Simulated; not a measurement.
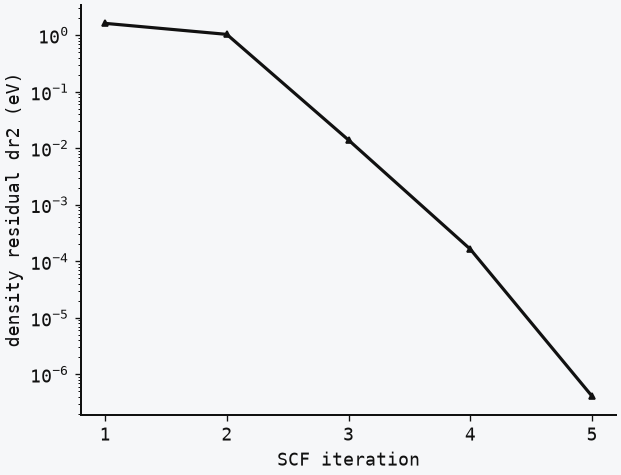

The plot shows the SCF iterations of a calculation: density residual dr2.

HgPd (2 atoms in the cell), run with an electronic-structure code.

```
crystal:
  lattice:
    - [3.0299519212, 0.0, 0.0]
    - [0.0, 3.0299519212, 0.0]
    - [0.0, 0.0, 3.6919992248]
  atoms:
    - { symbol: Hg, position: [0.0, 0.0, 0.0] }
    - { symbol: Pd, position: [0.5, 0.5, 0.5] }
  symmetry: { detect: false }
basis:
  ecutwfc: 500
  ecutrho_ratio: 4
kpoints:
  mp_grid: { grid: [12, 12, 10] }
hamiltonian:
  xc: r2scan
  hubbard: { sites: [{ species: Pd, l: d, u_eff: 8.0 }], double_counting: fll }
scf:
  occupations: { method: gaussian, width: 0.05 }
  algorithm: direct_min
output:
  forces: true
  stress: true
  write_density: true
  write_potential: true
  elf: true
  volumetric_format: npy
```

Launched with:
```bash
dft run input.yaml --threads 4 --pin off --max-ram 9216MiB --backend cpu --events-out ev --progress --plain --runs-dir out
```

Was self-consistency reached?

It did not finish: the time limit cut it off after 5 iterations. The residual goes from 1.6 at the first step to 4 × 10⁻⁷ at the last. From the first spectrum the program read the system as a metal and chose the Kerker preconditioner.

Cost: the run behind this (2 atoms in its input) was stopped at its time limit after 61 s of wall time on 4 threads of Arm Neoverse V2, with a peak memory of 2.1 GiB. The host was shared with other jobs. The program was a development build.
